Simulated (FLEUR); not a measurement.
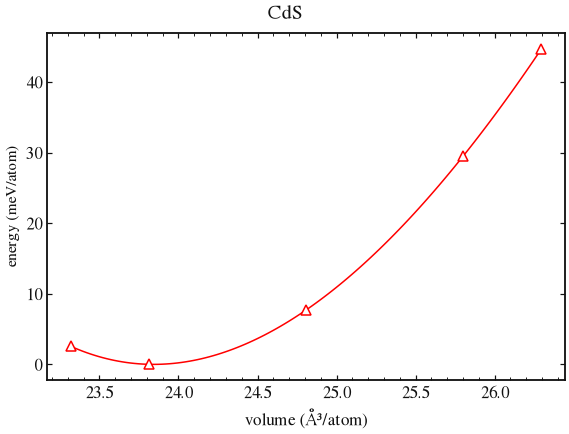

The plot gives the computed energy against volume for CdS, space group F-43m (No. 216).

Cell as given: a = 4.125 Å, b = 4.125 Å, c = 4.125 Å, α = 60.00°, β = 60.00°, γ = 60.00°; 2 atoms.

Computed with FLEUR MaX-R8.1 (later development tree): all-electron LAPW DFT, no spin polarisation; energies at scaled volumes of the given cell, shape and fractions fixed, counted from the fit's minimum, third-order Birch-Murnaghan fit. Level: LDA.

- k mesh: 8×8×8
- occupations: Fermi–Dirac
- smearing width: 0.05 eV
- potentials: all electron
- program settings: basis FLAPW, kmax 5.33 1/bohr

**How stiff is the solid, and where is its volume at rest?**

A third-order Birch–Murnaghan fit gives V0 = 23.84 Å³/atom, B0 = 68.2 GPa and B′ = 4.6.
